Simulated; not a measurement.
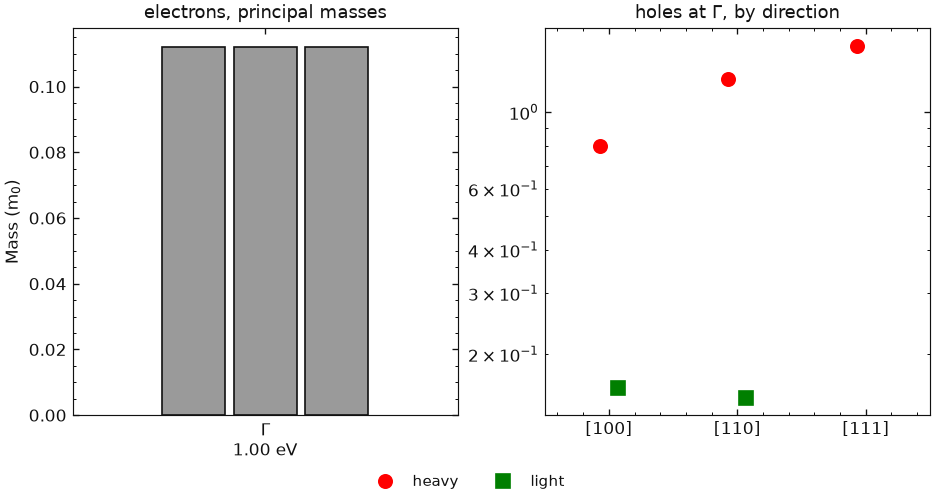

Effective masses at the band extrema of zincblende CdS, space group F-43m, 2 atoms in the primitive cell, in a cell relaxed beforehand (cubic a = 5.825 Å), in units of the free-electron mass, from finite differences of the levels. Left, the three principal masses of each conduction valley, with its energy above the valence top; right, the masses of the bands that meet at the valence top. The light hole along [111] is left out.

Computed with an electronic-structure code: PBEsol, all-electron LAPW, spin-orbit coupling, no magnetisation, 8×8×8 k mesh, fixed occupations.

Hole masses: heavy 0.796 and light 0.16 along [100], heavy 1.56 along [111].

**Estimate the light-hole mass along [111] from the Luttinger form.**

Along [100] the inverse masses are γ1 ∓ 2γ2, so γ1 = 3.75 and γ2 = 1.25. Along [111] they are γ1 ∓ 2γ3 and add up to 2γ1, which gives a light mass of 0.146. The run gives 0.147, and γ3 = 1.54.

**What are the masses of the lowest valley?**

It lies at Γ, 1.00 eV above the valence top, and is isotropic with m* = 0.112.

LDA, GGA and most meta-GGA functionals understate gaps. The usual form of CdS is wurtzite, though both occur. An understated gap makes light masses too light.

A run of the calculation behind this (2 atoms in its input) needed 22 s of wall time on one thread of Intel Xeon 6975P-C (Granite Rapids), with a peak memory of 0.44 GiB. Launch command: `dft run input.yaml --threads 1 --pin off --max-ram 3072MiB --backend cpu --events-out ev --progress --plain --runs-dir out`. The host was shared, and the program was a development build.
